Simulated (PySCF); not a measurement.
# C2H3Si (SMILES C#C[SiH2]), step by step

We compute a transition-state search (USVWN5/cc-pVDZ), then a single-point energy, then the energy (UCCSD(T)/jun-cc-pV(D+d)Z), then the energy of C2H3Si. 

Program for the calculation: PySCF 2.14.0.

2 further runs of the same task are left out: 2 for a faulty analytic Hessian.

### 1 The structure to begin with

C2H3Si: 6 atoms, total charge 0, spin state doublet. SMILES: `C#C[SiH2]`. The run starts from this shape.

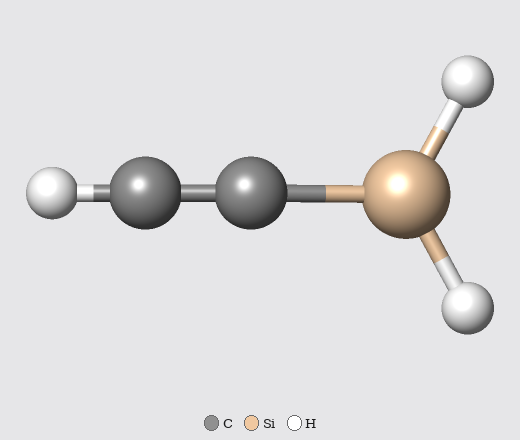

The structure, seen from a chosen angle (carbon grey, silicon light orange, hydrogen white).

### 2 A saddle-point search at USVWN5/cc-pVDZ (Coulomb fitting set) (run 1)

input.py

```python
# C#C[SiH2]
from pyscf import gto, dft
from pyscf.geomopt.geometric_solver import kernel as optimise

mol = gto.M(
    atom='''
C        1.402526      -1.041259       0.478299
C        0.758826      -0.093459       0.088999
Si      -0.444500       1.136900      -0.449500
H        1.958226      -1.883359       0.822699
H       -0.813512       1.200017      -1.885201
H       -1.033808       2.053622       0.557308
''',
    max_memory=1860,
    verbose=3,
    basis='cc-pvdz',
    spin=1,
)

myscf = dft.UKS(mol, xc='svwn')
myscf = myscf.density_fit(auxbasis='def2-universal-jfit')
myscf.max_cycle = 100
converged, mol_eq = optimise(myscf, maxsteps=60, transition=True, hessian=True)
print('converged:', converged)
print(mol_eq.tostring())

myscf.reset(mol_eq)
mol = mol_eq
myscf.kernel()
if not myscf.converged:
    myscf = myscf.newton().run(myscf.mo_coeff, myscf.mo_occ)
e_tot = myscf.e_tot
print('Final energy', e_tot)
```

Launch:

```
$ OMP_NUM_THREADS=1 python input.py
```

The log of the run:

```text
converged SCF energy = -365.477319745513  <S^2> = 0.75329015  2S+1 = 2.0032874

maxiter                   60
transition                True
----------------------------------------------------------
 Transition state optimization requested.
Custom engine selected.
Requested bond order-based connectivity but it is not available in the current engine
Bonds will be generated from interatomic distances less than 1.20 times sum of covalent radii
18 internal coordinates being used (instead of 18 Cartesians)
Internal coordinate system (atoms numbered from 1):
Distance 1-2
Distance 1-4
Distance 2-3
Distance 3-5
Distance 3-6
Angle 2-3-6
Angle 5-3-6
LinearAngleX 2-1-4
LinearAngleY 2-1-4
LinearAngleX 1-2-3
LinearAngleY 1-2-3
Out-of-Plane 3-2-5-6
Translation-X 1-6
Translation-Y 1-6
Translation-Z 1-6
Rotation-A 1-6
Rotation-B 1-6
Rotation-C 1-6
> ===== Optimization Info: ====
> Job type: Transition state optimization
> Maximum number of optimization cycles: 60
> Initial / maximum trust radius (Angstrom): 0.010 / 0.030
> Convergence Criteria:
> Will converge when all 5 criteria are reached:
>  |Delta-E| < 1.00e-06
>  RMS-Grad  < 3.00e-04
>  Max-Grad  < 4.50e-04
>  RMS-Disp  < 1.20e-03
>  Max-Disp  < 1.80e-03
> === End Optimization Info ===

Geometry optimization cycle 1
Cartesian coordinates (Angstrom)
 Atom        New coordinates             dX        dY        dZ
   C   1.402526  -1.041259   0.478299   -0.000000  0.000000  0.000000
   C   0.758826  -0.093459   0.088999    0.000000  0.000000  0.000000
  Si  -0.444500   1.136900  -0.449500    0.000000  0.000000  0.000000
   H   1.958226  -1.883359   0.822699   -0.000000  0.000000  0.000000
   H  -0.813512   1.200017  -1.885201    0.000000  0.000000  0.000000
   H  -1.033808   2.053622   0.557308    0.000000  0.000000 -0.000000

WARN: Mole.unit (angstrom) is changed to Bohr

converged SCF energy = -365.477319743435  <S^2> = 0.75329062  2S+1 = 2.0032879
--------------- DFUKS_Scanner gradients ---------------
         x                y                z
0 C    -0.0182839466     0.0228166298    -0.0095963342
1 C     0.0344643626    -0.0371645694     0.0160787761
2 Si    -0.0090532359     0.0076345712    -0.0034818953
3 H    -0.0084585077     0.0102068397    -0.0043310891
4 H     0.0004371146    -0.0008801619     0.0031259762
5 H     0.0008832941    -0.0026025629    -0.0017985055
----------------------------------------------
cycle 1: E = -365.477319743  dE = -365.477  norm(grad) = 0.0643653
>> Using Hessian data provided via params...
>> Initial Cartesian Hessian Eigenvalues
Hessian Eigenvalues:  -5.455e-02 -7.587e-03 -5.631e-03 -2.349e-03 -1.743e-03 -1.349e-03 -1.115e-03
 1.609e-03  8.423e-03  2.391e-02  3.319e-02  3.682e-02    .....    4.962e-01  6.770e-01  2.556e+00

== Summary of harmonic free energy analysis ==
Note: Rotational symmetry is set to 1 regardless of true symmetry
2 Imaginary Frequencies (cm^-1): 541.194i 128.395i
Note: Free energy does not include contribution from imaginary mode(s)

Free energy contributions calculated at @ 300.00 K:
Zero-point vibrational energy:                                   19.2207 kcal/mol
H   (Trans + Rot + Vib = Tot):   1.4904 +   0.8942 +   0.9834 =   3.3680 kcal/mol
S   (Trans + Rot + Vib = Tot):  37.9999 +  22.0419 +   5.6081 =  65.6500 cal/mol/K
TS  (Trans + Rot + Vib = Tot):  11.4000 +   6.6126 +   1.6824 =  19.6950 kcal/mol

Ground State Electronic Energy    : E0                        =  -365.47731974 au (   -229340.4807 kcal/mol)
Free Energy Correction (Harmonic) : ZPVE + [H-TS]_T,R,V       =     0.00461153 au (         2.8938 kcal/mol)
Gibbs Free Energy (Harmonic)      : E0 + ZPVE + [H-TS]_T,R,V  =  -365.47270821 au (   -229337.5869 kcal/mol)

Step    0 : Gradient = 2.628e-02/5.317e-02 (rms/max) Energy = -365.4773197434
Hessian Eigenvalues:  -1.008e-01 -2.087e-02 -1.388e-02 -1.309e-02 -7.757e-04 -5.057e-05  7.456e-04
 3.679e-02  3.910e-02  6.474e-02  7.328e-02  7.449e-02    .....    2.448e-01  4.340e-01  1.099e+00

Geometry optimization cycle 2
Cartesian coordinates (Angstrom)
 Atom        New coordinates             dX        dY        dZ
   C   1.403943  -1.047409   0.480655    0.001417 -0.006150  0.002356
   C   0.747555  -0.092859   0.087361   -0.011271  0.000600 -0.001638
  Si  -0.436922   1.146934  -0.452798    0.007578  0.010034 -0.003298
   H   1.971869  -1.889268   0.826498    0.013643 -0.005909  0.003799
   H  -0.814889   1.204877  -1.888352   -0.001377  0.004860 -0.003151
   H  -1.034577   2.058189   0.556913   -0.000769  0.004567 -0.000395
converged SCF energy = -365.478503586639  <S^2> = 0.75348407  2S+1 = 2.003481
--------------- DFUKS_Scanner gradients ---------------
         x                y                z
0 C    -0.0068361615     0.0063168101    -0.0027974634
1 C     0.0192023376    -0.0156479701     0.0072124652
2 Si    -0.0081174349     0.0057855073    -0.0028034813
3 H    -0.0056954096     0.0061556236    -0.0026697681
4 H     0.0005352213    -0.0006191447     0.0024455662
5 H     0.0009004038    -0.0019794857    -0.0013923204
----------------------------------------------
cycle 2: E = -365.478503587  dE = -0.00118384  norm(grad) = 0.0309527
Step    1 : Displace = 1.002e-02/1.543e-02 (rms/max) Trust = 1.000e-02 (=) Grad = 1.264e-02/2.580e-02 (rms/max) E (change) = -365.4785035866 (-1.184e-03) Quality = 0.995
Hessian Eigenvalues:  -9.178e-02 -2.089e-02 -1.473e-02 -1.313e-02 -7.783e-04 -5.057e-05  7.454e-04
 3.681e-02  3.911e-02  6.474e-02  7.377e-02  7.450e-02    .....    2.449e-01  4.336e-01  1.066e+00

Geometry optimization cycle 3
Cartesian coordinates (Angstrom)
 Atom        New coordinates             dX        dY        dZ
   C   1.400902  -1.052613   0.482271   -0.003040 -0.005204  0.001617
   C   0.726487  -0.101408   0.088367   -0.021069 -0.008549  0.001006
  Si  -0.430526   1.151706  -0.454228    0.006396  0.004772 -0.001430
   H   1.990890  -1.887639   0.827872    0.019020  0.001629  0.001373
   H  -0.812709   1.210347  -1.891526    0.002180  0.005470 -0.003174
   H  -1.031966   2.063724   0.556693    0.002611  0.005535 -0.000220
converged SCF energy = -365.479131751258  <S^2> = 0.75361816  2S+1 = 2.0036149
--------------- DFUKS_Scanner gradients ---------------
         x                y                z
0 C    -0.0020289376    -0.0002453308    -0.0000677244
1 C     0.0094604010    -0.0035583189     0.0021384240
2 Si    -0.0058668670     0.0029559554    -0.0016665854
3 H    -0.0028854277     0.0024142085    -0.0011095125
4 H     0.0005336455    -0.0003555975     0.0014921970
5 H     0.0007776478    -0.0011979374    -0.0007945198
----------------------------------------------
cycle 3: E = -365.479131751  dE = -0.000628165  norm(grad) = 0.0133246
Step    2 : Displace = 1.329e-02/2.376e-02 (rms/max) Trust = 1.414e-02 (+) Grad = 5.440e-03/1.033e-02 (rms/max) E (change) = -365.4791317513 (-6.282e-04) Quality = 0.988
Hessian Eigenvalues:  -9.286e-02 -2.089e-02 -1.459e-02 -1.318e-02 -7.809e-04 -5.057e-05  7.451e-04
 3.703e-02  3.911e-02  6.486e-02  7.389e-02  7.510e-02    .....    2.456e-01  4.300e-01  1.052e+00

Geometry optimization cycle 4
Cartesian coordinates (Angstrom)
 Atom        New coordinates             dX        dY        dZ
   C   1.395273  -1.058530   0.483987   -0.005630 -0.005917  0.001716
   C   0.695079  -0.121554   0.092863   -0.031407 -0.020146  0.004496
  Si  -0.434082   1.146174  -0.452670   -0.003556 -0.005532  0.001558
   H   2.015496  -1.877545   0.826615    0.024606  0.010094 -0.001257
   H  -0.807334   1.218592  -1.894469    0.005374  0.008245 -0.002942
   H  -1.026238   2.071869   0.555200    0.005728  0.008146 -0.001493
converged SCF energy = -365.479516695939  <S^2> = 0.75368565  2S+1 = 2.0036823
--------------- DFUKS_Scanner gradients ---------------
         x                y                z
0 C    -0.0007874751    -0.0013176931     0.0004132420
1 C     0.0041375562     0.0008068285     0.0001710041
2 Si    -0.0031498512     0.0008014682    -0.0006981930
3 H    -0.0010163954     0.0004681903    -0.0002627183
4 H     0.0003355887    -0.0001810561     0.0006245167
5 H     0.0004754983    -0.0005629488    -0.0002567556
----------------------------------------------
cycle 4: E = -365.479516696  dE = -0.000384945  norm(grad) = 0.00581754
Step    3 : Displace = 2.013e-02/3.663e-02 (rms/max) Trust = 2.000e-02 (+) Grad = 2.375e-03/4.219e-03 (rms/max) E (change) = -365.4795166959 (-3.849e-04) Quality = 0.996
Hessian Eigenvalues:  -9.218e-02 -2.086e-02 -1.338e-02 -1.318e-02 -7.810e-04 -5.057e-05  7.453e-04
 3.722e-02  3.910e-02  6.494e-02  7.306e-02  7.443e-02    .....    2.458e-01  4.297e-01  1.053e+00

Geometry optimization cycle 5
Cartesian coordinates (Angstrom)
 Atom        New coordinates             dX        dY        dZ
   C   1.385570  -1.065990   0.485366   -0.009703 -0.007460  0.001379
   C   0.643172  -0.158365   0.101587   -0.051907 -0.036811  0.008724
  Si  -0.454960   1.129382  -0.447839   -0.020878 -0.016792  0.004831
   H   2.045651  -1.858109   0.821446    0.030156  0.019435 -0.005169
   H  -0.806922   1.224189  -1.895678    0.000412  0.005597 -0.001209
   H  -1.027414   2.079279   0.551647   -0.001176  0.007410 -0.003553
converged SCF energy = -365.479750568605  <S^2> = 0.75371168  2S+1 = 2.0037082
--------------- DFUKS_Scanner gradients ---------------
         x                y                z
0 C    -0.0003365216    -0.0004764627     0.0001326620
1 C     0.0007525762     0.0007658821    -0.0001656765
2 Si    -0.0007511524    -0.0001524756    -0.0000368415
3 H     0.0000562140    -0.0000810592     0.0000301790
4 H     0.0001314501    -0.0000025708     0.0000393705
5 H     0.0001513431    -0.0000389650    -0.0000060049
----------------------------------------------
cycle 5: E = -365.479750569  dE = -0.000233873  norm(grad) = 0.00147683
Step    4 : Displace = 3.061e-02/5.593e-02 (rms/max) Trust = 2.828e-02 (+) Grad = 6.029e-04/1.086e-03 (rms/max) E (change) = -365.4797505686 (-2.339e-04) Quality = 0.969
Hessian Eigenvalues:  -8.887e-02 -2.086e-02 -1.321e-02 -1.050e-02 -7.758e-04 -5.051e-05  7.449e-04
 3.662e-02  3.910e-02  6.495e-02  7.241e-02  7.435e-02    .....    2.459e-01  4.301e-01  1.054e+00

Geometry optimization cycle 6
Cartesian coordinates (Angstrom)
 Atom        New coordinates             dX        dY        dZ
   C   1.385834  -1.068339   0.486369    0.000264 -0.002349  0.001003
   C   0.632782  -0.169131   0.104089   -0.010390 -0.010766  0.002502
  Si  -0.461030   1.121383  -0.445886   -0.006070 -0.007998  0.001953
   H   2.052300  -1.855291   0.821574    0.006649  0.002818  0.000127
   H  -0.804153   1.224875  -1.895481    0.002769  0.000686  0.000197
   H  -1.024822   2.079847   0.550731    0.002592  0.000568 -0.000916
converged SCF energy = -365.47976087155  <S^2> = 0.75371222  2S+1 = 2.0037088
--------------- DFUKS_Scanner gradients ---------------
         x                y                z
0 C    -0.0002158596    -0.0001055569     0.0000140603
1 C     0.0002397475     0.0001997651    -0.0000319561
2 Si    -0.0001002640    -0.0001043832     0.0000138269
3 H     0.0000469315     0.0000188418    -0.0000038408
4 H     0.0000152442     0.0000045426    -0.0000032966
5 H     0.0000194351     0.0000005535     0.0000055540
----------------------------------------------
cycle 6: E = -365.479760872  dE = -1.03029e-05  norm(grad) = 0.000425119
Step    5 : Displace = 7.610e-03/1.293e-02 (rms/max) Trust = 3.000e-02 (+) Grad = 1.736e-04/3.137e-04 (rms/max) E (change) = -365.4797608715 (-1.030e-05) Quality = 0.924
Hessian Eigenvalues:  -8.360e-02 -2.086e-02 -1.162e-02 -9.351e-03 -7.764e-04 -5.046e-05  7.538e-04
 3.425e-02  3.909e-02  6.511e-02  7.109e-02  7.448e-02    .....    2.460e-01  4.300e-01  1.054e+00

Geometry optimization cycle 7
Cartesian coordinates (Angstrom)
 Atom        New coordinates             dX        dY        dZ
   C   1.385923  -1.067940   0.486146    0.000089  0.000399 -0.000223
   C   0.629710  -0.171169   0.104361   -0.003072 -0.002038  0.000272
  Si  -0.462771   1.120591  -0.445623   -0.001742 -0.000793  0.000264
   H   2.052900  -1.854455   0.821312    0.000600  0.000836 -0.000262
   H  -0.803279   1.226283  -1.895681    0.000874  0.001408 -0.000200
   H  -1.023919   2.081173   0.550458    0.000904  0.001326 -0.000272
converged SCF energy = -365.479761896569  <S^2> = 0.75371206  2S+1 = 2.0037086
--------------- DFUKS_Scanner gradients ---------------
         x                y                z
0 C    -0.0000837482    -0.0000429219     0.0000036406
1 C     0.0000745345     0.0000369335    -0.0000043802
2 Si    -0.0000122609     0.0000098968    -0.0000023507
3 H     0.0000316538     0.0000197700    -0.0000032264
4 H    -0.0000015471    -0.0000058793    -0.0000010438
5 H    -0.0000028649    -0.0000042238     0.0000018993
----------------------------------------------
cycle 7: E = -365.479761897  dE = -1.02502e-06  norm(grad) = 0.000132411
Step    6 : Displace = 1.945e-03/3.442e-03 (rms/max) Trust = 3.000e-02 (=) Grad = 5.406e-05/9.418e-05 (rms/max) E (change) = -365.4797618966 (-1.025e-06) Quality = 0.905
Hessian Eigenvalues:  -8.482e-02 -2.086e-02 -1.097e-02 -8.058e-03 -7.662e-04 -5.046e-05  7.623e-04
 3.225e-02  3.909e-02  6.510e-02  7.446e-02  7.486e-02    .....    2.460e-01  4.301e-01  1.054e+00

Geometry optimization cycle 8
Cartesian coordinates (Angstrom)
 Atom        New coordinates             dX        dY        dZ
   C   1.386334  -1.068291   0.486409    0.000411 -0.000351  0.000264
   C   0.629346  -0.172172   0.104617   -0.000364 -0.001002  0.000255
  Si  -0.462526   1.119971  -0.445541    0.000246 -0.000619  0.000082
   H   2.052733  -1.855204   0.821758   -0.000167 -0.000748  0.000446
   H  -0.802890   1.225956  -1.895612    0.000388 -0.000327  0.000069
   H  -1.023494   2.080771   0.550445    0.000425 -0.000402 -0.000013
converged SCF energy = -365.479762014847  <S^2> = 0.75371222  2S+1 = 2.0037088
--------------- DFUKS_Scanner gradients ---------------
         x                y                z
0 C    -0.0000305101    -0.0000173719     0.0000020708
1 C     0.0000183384     0.0000220561    -0.0000027924
2 Si     0.0000088831    -0.0000089340    -0.0000009707
3 H     0.0000134515     0.0000141948    -0.0000040096
4 H    -0.0000023471     0.0000024969     0.0000001449
5 H    -0.0000018187     0.0000010540     0.0000001451
----------------------------------------------
cycle 8: E = -365.479762015  dE = -1.18279e-07  norm(grad) = 5.13993e-05
Step    7 : Displace = 3.509e-04/6.183e-04 (rms/max) Trust = 3.000e-02 (=) Grad = 2.098e-05/3.517e-05 (rms/max) E (change) = -365.4797620148 (-1.183e-07) Quality = 0.731
Hessian Eigenvalues:  -8.482e-02 -2.086e-02 -1.097e-02 -8.058e-03 -7.662e-04 -5.046e-05  7.623e-04
 3.225e-02  3.909e-02  6.510e-02  7.446e-02  7.486e-02    .....    2.460e-01  4.301e-01  1.054e+00
Converged! =D

converged: True
C           1.38633430       -1.06829074        0.48640934
C           0.62934613       -0.17217162        0.10461665
Si         -0.46252582        1.11997111       -0.44554068
H           2.05273291       -1.85520369        0.82175798
H          -0.80289023        1.22595560       -1.89561165
H          -1.02349367        2.08077058        0.55044528

converged SCF energy = -365.479762014808  <S^2> = 0.75371181  2S+1 = 2.0037084
Final energy -365.47976201480776
```

Run time: 82 s. Hardware: 1 thread of Arm Neoverse V1, shared host; peak memory 0.71 GiB.

Steps, from the record of the run:

```csv
step,energy from the first frame kept (eV),largest force (eV/Å)
0,0.0000,2.7343
1,-0.0322,1.3267
2,-0.0493,0.5313
3,-0.0598,0.2169
4,-0.0661,0.0559
5,-0.0664,0.0161
6,-0.0665,0.0048
7,-0.0665,0.0018
```

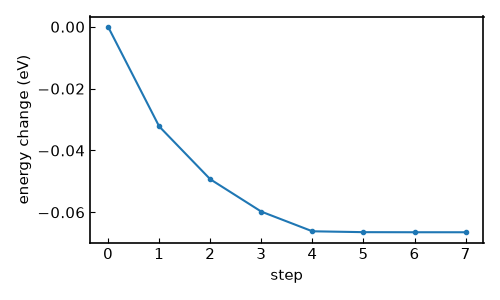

Energy along the run.

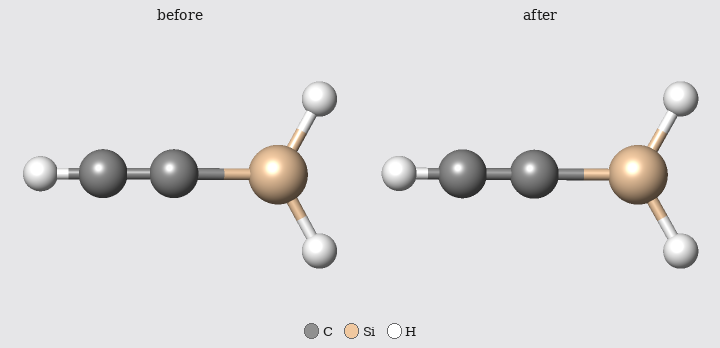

Before and after, at one scale.

After the run. Bond lengths: C1–C2 1.234 Å, C2–Si3 1.779 Å, C1–H4 1.084 Å, Si3–H5 1.493 Å, Si3–H6 1.493 Å. Angles: C1–C2–Si3 180.0°, C2–C1–H4 179.9°, C2–Si3–H5 119.5°, C2–Si3–H6 119.5°, H5–Si3–H6 121.1°.

### 3 The energy at USVWN5/cc-pVDZ (Coulomb fitting set) (run 4)

job.py

```python
from pyscf import gto, dft

mol = gto.Mole()
mol.atom = '''
C    1.019700  -1.302300   0.535000
C    0.376000  -0.354500   0.145700
Si  -0.444500   1.136900  -0.449500
H    1.575400  -2.144400   0.879400
H   -1.137600   0.894600  -1.738800
H   -1.346900   1.705600   0.581800
'''
mol.basis = 'cc-pvdz'
mol.verbose = 4
mol.max_memory = 1860
mol.spin = 1
mol.build()

ks = dft.UKS(mol, xc='svwn')
ks = ks.density_fit(auxbasis='def2-universal-jfit')
ks.max_cycle = 100
ks.kernel()
if not ks.converged:
    ks = ks.newton().run(ks.mo_coeff, ks.mo_occ)

energy = ks.e_tot
print('E(%s) = %.9f' % ('SVWN5', energy))
```

Launch:

```
$ OMP_NUM_THREADS=1 python job.py
```

The log of the run:

```text
PySCF version 2.14.0

[INPUT] num. atoms = 6
[INPUT] num. electrons = 29
[INPUT] charge = 0
[INPUT] spin (= nelec alpha-beta = 2S) = 1
[INPUT] symmetry False subgroup None
[INPUT] Mole.unit = angstrom
[INPUT] Symbol           X                Y                Z      unit          X                Y                Z       unit  Magmom
[INPUT]  1 C      1.019700000000  -1.302300000000   0.535000000000 AA    1.926953729219  -2.460990332021   1.011003476642 Bohr   0.0
[INPUT]  2 C      0.376000000000  -0.354500000000   0.145700000000 AA    0.710537022836  -0.669907911158   0.275333096349 Bohr   0.0
[INPUT]  3 Si    -0.444500000000   1.136900000000  -0.449500000000 AA   -0.839983262369   2.148429631018  -0.849431892992 Bohr   0.0
[INPUT]  4 H      1.575400000000  -2.144400000000   0.879400000000 AA    2.977074536640  -4.052328701517   1.661825153943 Bohr   0.0
[INPUT]  5 H     -1.137600000000   0.894600000000  -1.738800000000 AA   -2.149752439305   1.690548991036  -3.285855785394 Bohr   0.0
[INPUT]  6 H     -1.346900000000   1.705600000000   0.581800000000 AA   -2.545272117177   3.223116878058   1.099442659272 Bohr   0.0

nuclear repulsion = 75.7625609834599
number of shells = 24
number of NR pGTOs = 114
number of NR cGTOs = 61
basis = cc-pvdz
ecp = {}

******** <class 'pyscf.df.df_jk.DFUKS'> ********
method = DFUKS
initial guess = minao
damping factor = 0
level_shift factor = 0
DIIS = <class 'pyscf.scf.diis.CDIIS'>
diis_start_cycle = 1
diis_space = 8
diis_damp = 0
SCF conv_tol = 1e-09
SCF conv_tol_grad = None
SCF max_cycles = 100
direct_scf = False
number electrons alpha = 15  beta = 14
XC library pyscf.dft.libxc version 7.0.0
    S. Lehtola, C. Steigemann, M. J.T. Oliveira, and M. A.L. Marques.,  SoftwareX 7, 1–5 (2018)
XC functionals = svwn
    P. A. M. Dirac.,  Math. Proc. Cambridge Philos. Soc. 26, 376 (1930)
    F. Bloch.,  Z. Phys. 57, 545 (1929)
    S. H. Vosko, L. Wilk, and M. Nusair.,  Can. J. Phys. 58, 1200 (1980)
radial grids:
    Treutler-Ahlrichs [JCP 102, 346 (1995); DOI:10.1063/1.469408] (M4) radial grids

becke partition: Becke, JCP 88, 2547 (1988); DOI:10.1063/1.454033
pruning grids: <function nwchem_prune>
grids dens level: 3
symmetrized grids: False
atomic radii adjust function: <function treutler_atomic_radii_adjust>
small_rho_cutoff = 0
Set gradient conv threshold to 3.16228e-05
tot grids = 76840
init E= -365.630839620693
[... the frontier-level lines of each cycle are left out ...]

cycle= 1 E= -365.427388391643  delta_E= 0.203  |g|= 0.295  |ddm|= 1.72
cycle= 2 E= -365.204064033325  delta_E= 0.223  |g|= 0.609  |ddm|= 0.953
cycle= 3 E= -365.475183478639  delta_E= -0.271  |g|= 0.0968  |ddm|= 0.747
cycle= 4 E= -365.475102556693  delta_E= 8.09e-05  |g|= 0.123  |ddm|= 0.195
cycle= 5 E= -365.483187679608  delta_E= -0.00809  |g|= 0.0121  |ddm|= 0.0875
cycle= 6 E= -365.483329127471  delta_E= -0.000141  |g|= 0.00133  |ddm|= 0.0184
cycle= 7 E= -365.483330726766  delta_E= -1.6e-06  |g|= 0.000458  |ddm|= 0.00281
cycle= 8 E= -365.483330895152  delta_E= -1.68e-07  |g|= 0.00015  |ddm|= 0.000804
cycle= 9 E= -365.483330915744  delta_E= -2.06e-08  |g|= 4.03e-05  |ddm|= 0.000273
cycle= 10 E= -365.483330917427  delta_E= -1.68e-09  |g|= 8.85e-06  |ddm|= 6.93e-05
cycle= 11 E= -365.483330917553  delta_E= -1.26e-10  |g|= 3.55e-06  |ddm|= 2.01e-05
Extra cycle  E= -365.483330917562  delta_E= -9.21e-12  |g|= 3.28e-06  |ddm|= 1.09e-05
converged SCF energy = -365.483330917562  <S^2> = 0.75215556  2S+1 = 2.0021544
E(SVWN5) = -365.483330918
```

It took 4.8 s on 1 thread of Arm Neoverse V1, shared host; peak memory 0.18 GiB.

(Part 1 of 2 ends here.)
